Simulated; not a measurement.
# Relaxation around a Cu vacancy in AlCuCl₄

A Cu vacancy in AlCuCl₄, a crystal with space group P4̄2c: charge state +1, in a supercell of 47 atoms. The atoms were relaxed with PBEsol.

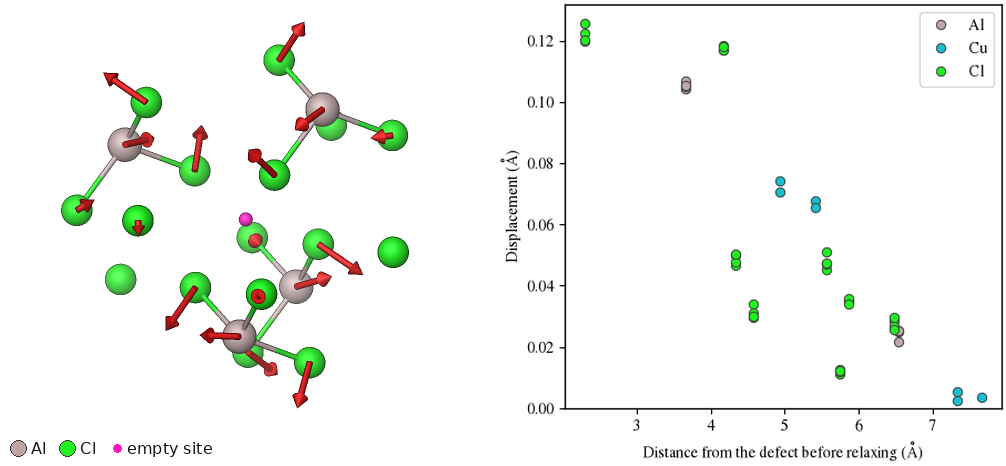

Left: the surroundings of the defect before relaxing, with arrows 12 times as long as the displacements. Right: how far each atom moves.

The nearest neighbours of the empty site are four Cl. Their distance from it grows from 2.29 to 2.38 Å on average. The largest displacement is 0.13 Å; beyond 5.4 Å, half the shortest distance between a defect and its periodic image, no atom moves by more than 0.06 Å.

Run time: 68 s on 4 threads of Arm Neoverse V2, shared host (relaxation of atoms, PBEsol, Al8Cu7Cl32, 47 atoms, charge +1, k-mesh 1×1×1, cutoff 420 eV).
